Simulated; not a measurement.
**InGaN2: single-point calculation**

System: InGaN2 (4 atoms in the cell).
Method: DFT PBEsol, scalar-relativistic, plane waves, PAW, PAW set soft_1, no spin polarisation.

The structure derives from a Materials Project entry. Figures and captions count atoms from 1; the log counts them from 0 in places.

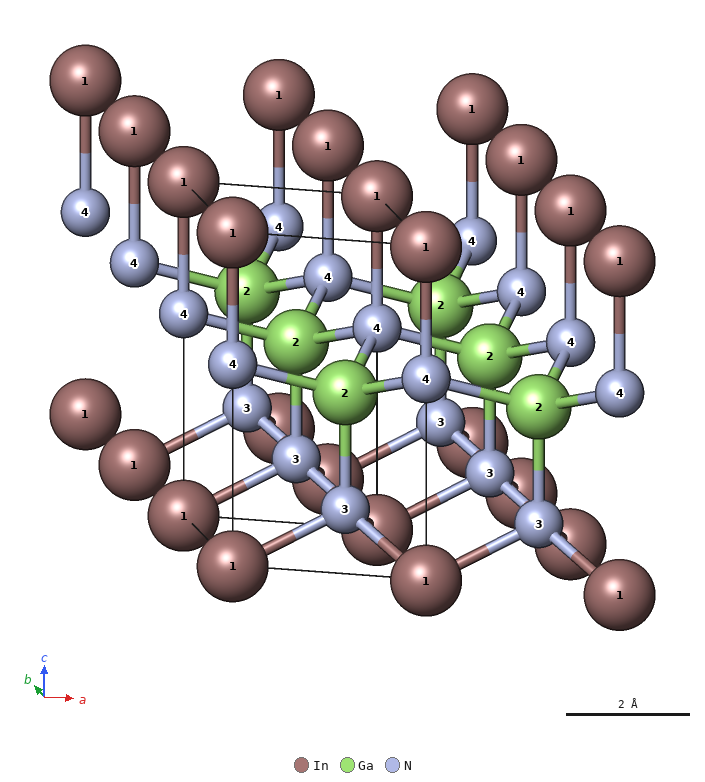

Fig. 1: The structure as given in the input (ball-and-stick view of the cell of the calculation, repeated 2 × 3 × 1, seen slightly off an axis; atoms are numbered from 1 in the order of the input).

## The input
```yaml
crystal:
  lattice:
    - [3.2867, 0.0, 0.0]
    - [-1.64335, 2.8463656946, 0.0]
    - [0.0, 0.0, 5.6472]
  atoms:
    - { symbol: In, position: [0.0, 0.0, 0.9971012173] }
    - { symbol: Ga, position: [0.6666666667, 0.3333333333, 0.4959017442] }
    - { symbol: "N", position: [0.6666666667, 0.3333333333, 0.1460468452] }
    - { symbol: "N", position: [0.0, 0.0, 0.6025491933] }
basis:
  ecutwfc: 520.0
kpoints:
  mp_grid: { grid: [12, 12, 6] }
hamiltonian:
  xc: pbesol
  pseudopotentials: { kind: paw, paw: { folder: soft_1 } }
scf:
  occupations: { method: gaussian, width: 0.03 }
output:
  forces: true
  stress: true
  eigenvalues: true
  write_density: true
  write_potential: true
  elf: true
  volumetric_format: npy
```

Machine: 1 thread of Intel Xeon @ 2.50GHz (Skylake/Cascade Lake), 32 GiB of memory available, shared host.

Launch command:
```bash
dft run input.yaml --threads 1 --pin off --max-ram 2048MiB --backend cpu --events-out ev --progress --plain --runs-dir out
```

## Log
```
Warning: [file] the record states the generating functional pbe (its physics header spells it `PBE`), which answers neither for hamiltonian.xc's functional nor for the pbesol family's — results may be inconsistent (PPs are generated against a specific XC)
Warning: [file] the record states the generating functional pbe (its physics header spells it `PBE`), which answers neither for hamiltonian.xc's functional nor for the pbesol family's — results may be inconsistent (PPs are generated against a specific XC)
Warning: [file] the record states the generating functional pbe (its physics header spells it `PBE`), which answers neither for hamiltonian.xc's functional nor for the pbesol family's — results may be inconsistent (PPs are generated against a specific XC)
Engine: dft, x86_64-unknown-linux-gnu
Pseudopotentials: kind: paw
Pseudopotential: In, paw, valence charge 13, recommended cutoff 420 eV (normal), [file]
Pseudopotential: Ga, paw, valence charge 13, recommended cutoff 420 eV (normal), [file]
Pseudopotential: N, paw, valence charge 5, recommended cutoff 420 eV (normal), [file]
Functional definition: PBEsol
  exchange = pbesol_x
  correlation = pbesol_c
Crystal: 4 atoms, lattice volume = 52.830 Å³
Basis set: ecut = 520 eV, 1389 PW (Γ), exchange–correlation on 50×50×90 points (8 copies of the dense FFT grid, shifted against one another)
Bands: 22, of which v1, the nominal top of the filled ones, is band 18 counted from 1 (17 counted from 0)
Symmetry: 6 space group operations
Space group: P3m1 (ITA 156), of the structure as read, at distance tolerance 3.8e-5 Å
k-points: 100 of 864 (time reversal used)
Non-local potential: In, projectors of the file, l = 0: 2, l = 1: 2, l = 2: 2, l = 3: 1
Non-local potential: Ga, projectors of the file, l = 0: 2, l = 1: 2, l = 2: 3, l = 3: 1
Non-local potential: N, projectors of the file, l = 0: 2, l = 1: 2, l = 2: 1
PAW form: soft (Blöchl's): semilocal exchange-correlation on the pseudo side does not see the compensation charge
PAW frozen core: In, regenerated for the run's functional, and the local potential with it (the file was generated under x = pbe(κ = 0.804, μ = 0.2195149727645171), c = pbe(β = 0.06672455060314922))
PAW frozen core: Ga, regenerated for the run's functional, and the local potential with it (the file was generated under x = pbe(κ = 0.804, μ = 0.2195149727645171), c = pbe(β = 0.06672455060314922))
PAW frozen core: N, regenerated for the run's functional, and the local potential with it (the file was generated under x = pbe(κ = 0.804, μ = 0.2195149727645171), c = pbe(β = 0.06672455060314922))
PAW one-centre angular grid: In, 590 points (default); XC on 64 Gauss nodes
PAW one-centre angular grid: Ga, 590 points (default); XC on 64 Gauss nodes
PAW one-centre angular grid: N, 110 points (default); XC on 64 Gauss nodes
Initial density: superposition of atomic densities (chi_scale 0.1, normalization cell, long waves kept (reshape's long-wave potential 0.08 eV rms))
Initial wavefunctions: pseudopotential atomic-orbital guess
Functional: x = pbesol(κ = 0.804, μ = 0.12345679012345678), c = pbesol(β = 0.046)
SCF iter   1: F=—  HF=-10027.459060 eV  |F-HF|=—  |Δ(HF+E_count)|=         —  Δρ=8.40e-2  dr2=3.97e0  ethr=3.10e-3  ⟨swp⟩=5.4  Hψ=9898  notcnv=0
preconditioner: auto → Resta (q_TF=auto, 2.559 Å⁻¹)  ε∞=4.8  [insulator: Δε(μ)=1.144 eV  Ē_g=15.773 eV  σ=0.030 eV  W_gap=1.00  n_scr=22 (ndim 8)  ℏωp=30.7 eV  f_vac=0.000  D(μ)=0.00/eV (n_scr^D=0)  ε∞_Penn≈4.8]
SCF iter   2: F=—  HF=-10026.645822 eV  |F-HF|=—  |Δ(HF+E_count)|=   8.13e-1  Δρ=4.12e-2  dr2=8.92e-1  ethr=3.10e-3  ⟨swp⟩=2.0  Hψ=3769  notcnv=0
SCF iter   3: F=—  HF=-10026.418082 eV  |F-HF|=—  |Δ(HF+E_count)|=   2.28e-1  Δρ=7.30e-3  dr2=2.64e-2  ethr=2.48e-3  ⟨swp⟩=2.0  Hψ=3112  notcnv=0
SCF iter   4: F=—  HF=-10026.416661 eV  |F-HF|=—  |Δ(HF+E_count)|=   1.42e-3  Δρ=2.71e-3  dr2=2.46e-3  ethr=7.34e-5  ⟨swp⟩=2.0  Hψ=5030  notcnv=0
SCF iter   5: F=—  HF=-10026.415997 eV  |F-HF|=—  |Δ(HF+E_count)|=   6.64e-4  Δρ=8.77e-4  dr2=5.17e-4  ethr=6.82e-6  ⟨swp⟩=2.0  Hψ=4375  notcnv=0
SCF iter   6: F=—  HF=-10026.416007 eV  |F-HF|=—  |Δ(HF+E_count)|=   9.58e-6  Δρ=3.42e-4  dr2=8.23e-5  ethr=1.44e-6  ⟨swp⟩=2.3  Hψ=3876  notcnv=0
SCF iter   7: F=—  HF=-10026.416020 eV  |F-HF|=—  |Δ(HF+E_count)|=   1.33e-5  Δρ=8.98e-5  dr2=4.84e-6  ethr=2.29e-7  ⟨swp⟩=2.0  Hψ=3765  notcnv=0
SCF iter   8: F=—  HF=-10026.416022 eV  |F-HF|=—  |Δ(HF+E_count)|=   1.78e-6  Δρ=1.72e-5  dr2=2.32e-7  ethr=1.35e-8  ⟨swp⟩=2.0  Hψ=3865  notcnv=0
SCF iter   9: F=-10026.416022 eV  HF=-10026.416022 eV  |F-HF|=1.15e-10  |Δ(HF+E_count)|=   5.59e-8  Δρ=4.08e-6  dr2=1.05e-8  ethr=2.78e-10  ⟨swp⟩=9.0  Hψ=16565  notcnv=0
SCF 1 converged in 9 iterations: F = -10026.416022 eV  dr2 = 1.05e-8
  greatest PAW one-centre occupation: 0.995 electrons in one spin orbital (limit 2), on the Ga atom at site 1 (counted from 0), in its partial waves of l = 2
```

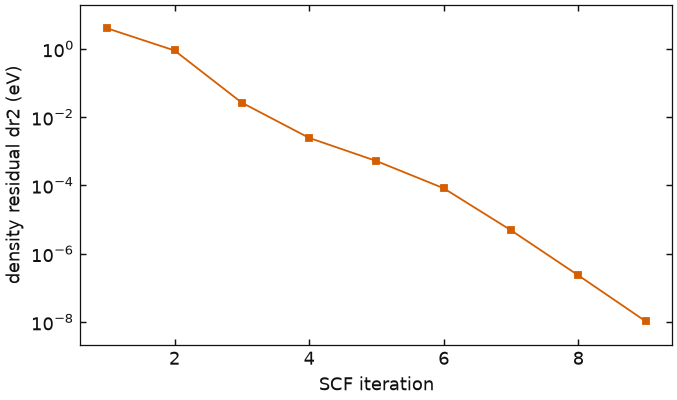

Fig. 2: Convergence of the self-consistent field: density residual dr2 against the SCF iteration. The residual falls at every step.

```
SCF converged after 9 iterations
Free energy (F): -10026.416022 eV
Harris-Foulkes:  -10026.416022 eV  (|F-HF|=1.15e-10)
Internal energy: -10026.416022 eV  (E = F + TS)
E sigma→0 (E₀):  -10026.416022 eV
Fermi energy:    10.083199 eV
--- Per-component energies (eV) ---
  E_band       = -2.735489
  E_kinetic    = 588.153322
  E_local      = -2616.769006  (includes V_loc(G=0)·N_el)
  E_nonlocal   = 311.800904
  E_hartree    = 1372.666995
  E_xc         = -320.812919
  E_vxc        = -294.030659  (∫ρ·V_xc dr)
  E_paw        = -6343.910440  (= ΣΔE_a)
  E_vpaw       = -737.226167  (= ΣTr[D̂ρ^β])
  E_aug_tail   = -0.000086  (compensation charges beyond the density's cutoff)
  E_ewald      = -3018.699872
  E_core_change = 1.155080  (= ΣΔE_core)
  E_smearing   = -0.000000  (= −TS)
  E_closure    = 0.000000  (closes the sum)
  Σ components = -10026.416022   (vs F -10026.416022, Δ=0.00e0)
--- Forces (eV/Å), atoms counted from 1 ---
  atom   1  In     0.00000000     0.00000000    -0.58657483
  atom   2  Ga     0.00000000     0.00000000    -0.36730551
  atom   3  N      0.00000000     0.00000000     0.66060795
  atom   4  N      0.00000000     0.00000000     0.29325245
  max |Σ_I F_I| component: 1.99e-5 eV/Å
--- Stress (GPa, compression-positive) ---
        7.132066       0.000000       0.000000
        0.000000       7.132066       0.000000
        0.000000       0.000000      -6.788108
  P = ⅓ Tr σ = 2.4920 GPa (24.920 kbar)
--- Band table (eV; the first three rows and the last of 100) ---
  k-point 0: bands = ["-5.5822", "-5.1974", "-3.8167", "-3.8167", "-3.7630", "-3.6344", "-3.6344", "-3.5330", "-3.5330", "-3.0836", "-3.0836", "-1.9932", "3.0795", "8.8225", "8.8225", "9.4964", "9.9891", "9.9891", "10.1741", "13.5295", "17.1115", "19.3478"]
  k-point 1: bands = ["-5.5444", "-5.1940", "-3.8167", "-3.8167", "-3.7210", "-3.6398", "-3.6398", "-3.5270", "-3.5270", "-3.0845", "-3.0845", "-2.2250", "3.4858", "8.5169", "8.8615", "8.8615", "9.9448", "9.9448", "11.0548", "13.4973", "16.9445", "19.1087"]
  k-point 2: bands = ["-5.4642", "-5.1881", "-3.8165", "-3.8165", "-3.6495", "-3.6495", "-3.5754", "-3.5163", "-3.5163", "-3.0863", "-3.0863", "-2.7137", "4.4910", "7.1940", "8.9508", "8.9508", "9.8448", "9.8448", "12.0505", "13.3570", "16.5696", "18.4711"]
  k-point 99: bands = ["-5.3666", "-4.9461", "-3.7230", "-3.6920", "-3.6762", "-3.6183", "-3.4088", "-3.2129", "-3.2037", "-3.1664", "-1.7142", "-0.7671", "3.7551", "4.5266", "5.6512", "6.2761", "7.9501", "8.4441", "15.0210", "15.0517", "15.5996", "16.8720"]
```

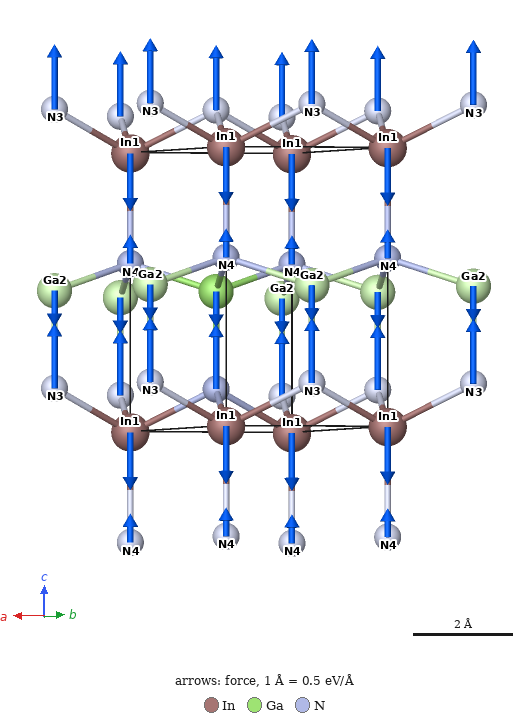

Fig. 3: Forces on the atoms as blue arrows (ball-and-stick view of the cell of the calculation, seen at an oblique angle; neighbours outside the cell are drawn fainter; atoms are numbered from 1 in the order of the input). The largest act on N3 (0.66 eV/Å); In1 (0.59 eV/Å); Ga2 (0.37 eV/Å); N4 (0.29 eV/Å). The geometry is not a stationary point of this energy.

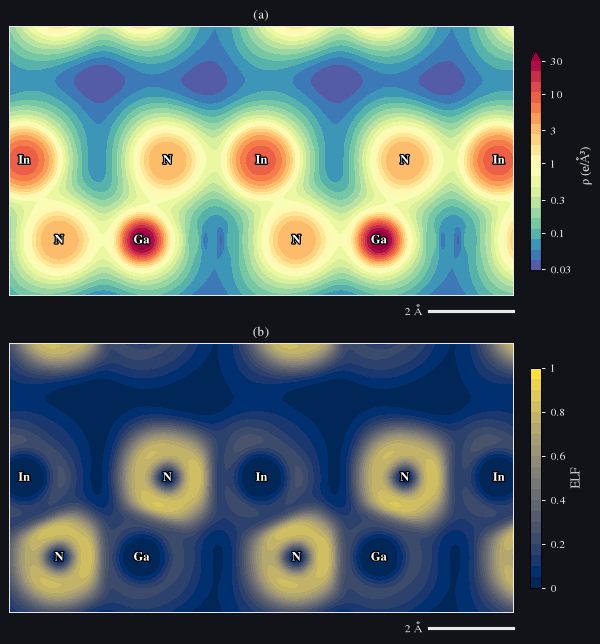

Fig. 4: (a) valence pseudo-density; (b) ELF on the (110) plane of the conventional cell. The section cuts through In, Ga and N sites. Ga–N (1.98 Å): ρ at the midpoint is about 0.68 e/Å³; the ELF is about 0.45 at the midpoint. In–N (2.08 Å): ρ is about 0.67 e/Å³ halfway; the ELF is about 0.25 at the midpoint. In–N (2.23 Å): ρ is about 0.5 e/Å³ halfway; the ELF is about 0.25 at the midpoint. Away from the nuclei the density in this plane falls to 0.03 e/Å³ at its lowest. In a PAW calculation such maps are meaningful between the atoms, not at the nuclei.

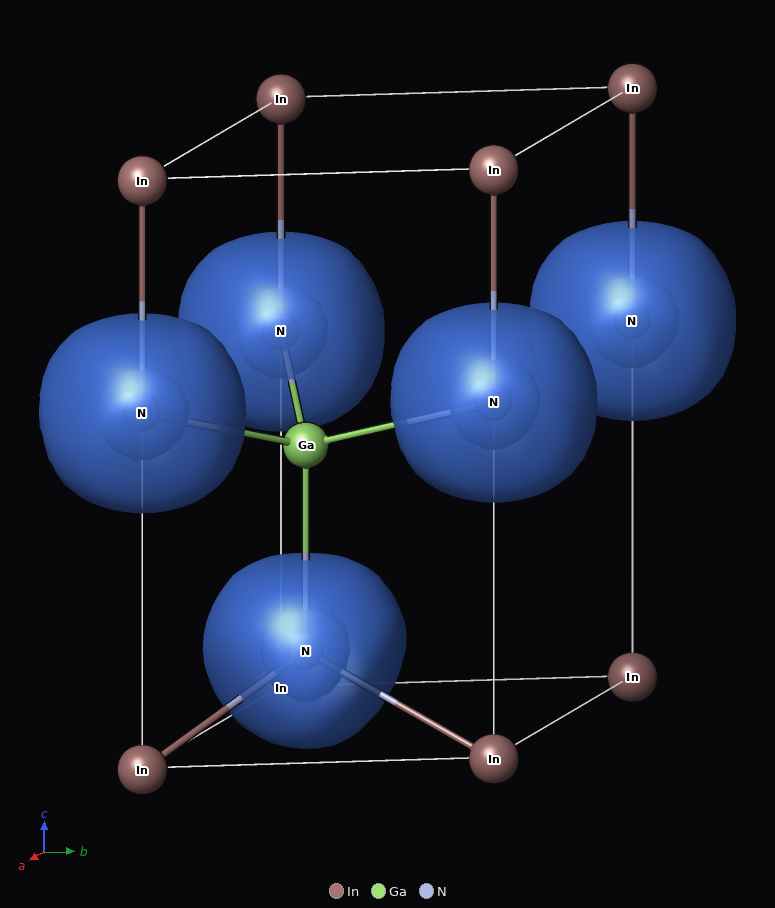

Fig. 5: Isosurface of the ELF at 0.65 (blue), seen slightly off an axis. Core shells and regions of very low density are left out. Sticks mark near contacts. The outline is the cell set on symmetry axes. Values along the shortest contacts: Ga–N (1.98 Å): the ELF is about 0.45 at the midpoint. In–N (2.08 Å): the ELF is about 0.25 at the midpoint.

## Results in brief

| quantity | value |
| --- | --- |
| outcome | converged |
| space group (tolerance 0.01 Å) | P3m1 (156) |
| electrons treated | 36 |
| free energy | −10026.4160 eV |
| Fermi energy | 10.083 eV |
| gap on the k-point mesh | 0.18 eV |
| pressure | 2.49 GPa |
| largest force (length of the vector) | 0.661 eV/Å |
| wall time | 18 s |
| peak memory | 0.51 GiB |

Warnings of the run: the PAW datasets were made with another functional.
